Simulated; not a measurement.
# PbO: from ε₂ to the dielectric constant ε∞

Litharge (PbO) in the tetragonal space group P4/nmm, with a = 3.978 Å and c = 5.026 Å. The run used PBEsol, from independent transitions between the bands, on a mesh of 8 × 8 × 8 k-points with the bands interpolated in between, with Gaussian lines of 0.17 eV full width. The field points across the optic axis.

All transitions between bands add to the electrons' share of the dielectric constant, ε∞, each weighted by the inverse of its energy.

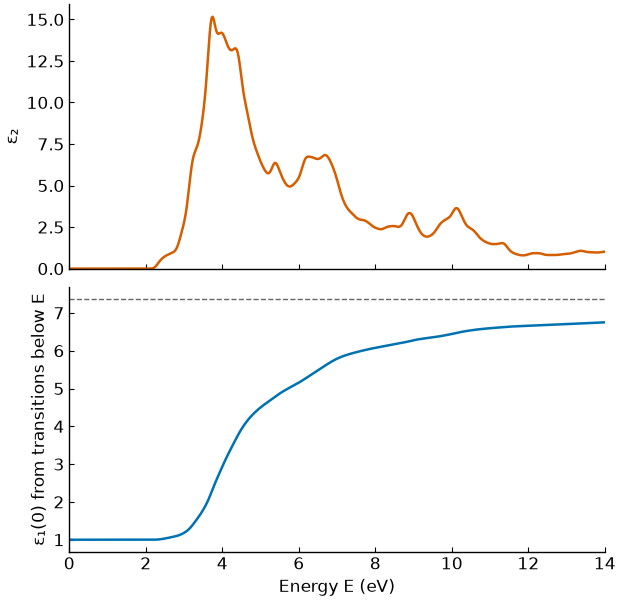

The lower curve adds up the transitions by ε₁(0) = 1 + (2/π) ∫ ε₂(E)/E dE, from zero to the energy on the axis. The dashed line marks where the run's own curve of ε₁ starts, 7.36. Half of what exceeds 1 is reached at 4.7 eV; transitions above 8 eV add 1.28. The integral ends at 6.75; the missing 0.61 belongs to transitions beyond the plot. Weighted with E instead of 1/E, the same integral counts electrons: up to 14 eV it comes to 5.4 electrons for each PbO.

Without local fields ε∞ as a rule comes out larger than with them. The attraction between electron and hole is left out; it would move strength to lower energies. PBEsol as a rule gives too small a gap, while the missing spin–orbit coupling, sizeable for Pb, as a rule widens it.

Unless a measurement is named, the values are calculated.

Cost of the run (SCF, optical response and bands, PBEsol, PbO, 4 atoms, k-mesh 6×6×5, cutoff 420 eV, dense mesh 8×8×8): 22 s of wall time on 4 threads of Arm Neoverse V1, shared host.
